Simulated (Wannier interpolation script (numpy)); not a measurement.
# Pt: spin Hall effect against filling

Pt in the cubic space group Im3̄m; a = 3.168 Å. PBE with spin–orbit coupling in the unnamed code, Wannier interpolation from 5 × 5 × 5 to 110 × 110 × 110 k-points, with Fermi occupations at 100 K. The component σ^z_xy gives the flow along x of spin along z when the field points along y; the unit is (ħ/e) S/cm, and numbers given in ħ/2e are twice as large. In this cubic crystal one number holds for every such set of perpendicular axes, up to the sign.

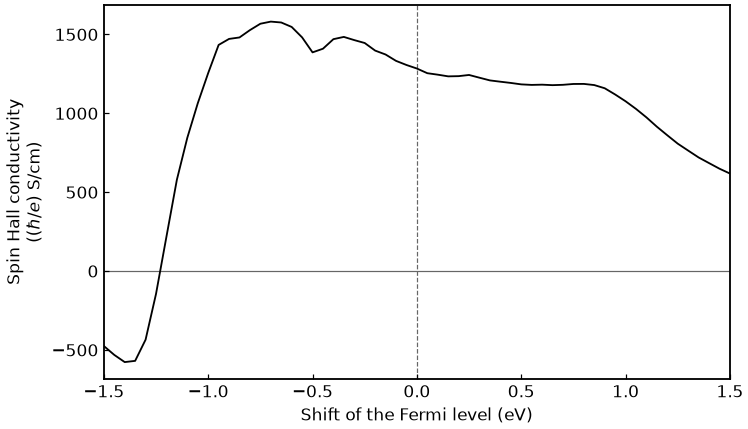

The spin Hall conductivity of the neutral crystal, at zero shift, is 1280 (ħ/e) S/cm. Within 0.1 eV to either side it stays between 1240 and 1330 (ħ/e) S/cm. The sign changes at about −1.25 eV. The curve lies farthest from zero at −0.70 eV, with 1580 (ħ/e) S/cm. Other potentials or Wannier functions can move such values by a tenth or more. Small kinks in the curve can come from the finite mesh. Across the transition series the intrinsic value tends to be negative up to about half filling of the d shell and positive beyond. Pt, with 10 valence electrons, follows that rule. The horizontal axis shifts the Fermi level through fixed bands, a rough stand-in for doping or alloying. Only the intrinsic part is computed, which comes from the bands of the perfect crystal; scattering at impurities adds to it in experiment. This is not the usual form of Pt, which has the space group Fm3̄m.

Run time: 27 s on 2 threads of Arm Neoverse V2, shared host (Wannier interpolation script, sums over meshes up to 110×110×110, PBE, spin-orbit, Pt, 1 atom, k-mesh 5×5×5, cutoff 420 eV). The earlier runs whose files it reads are not counted.
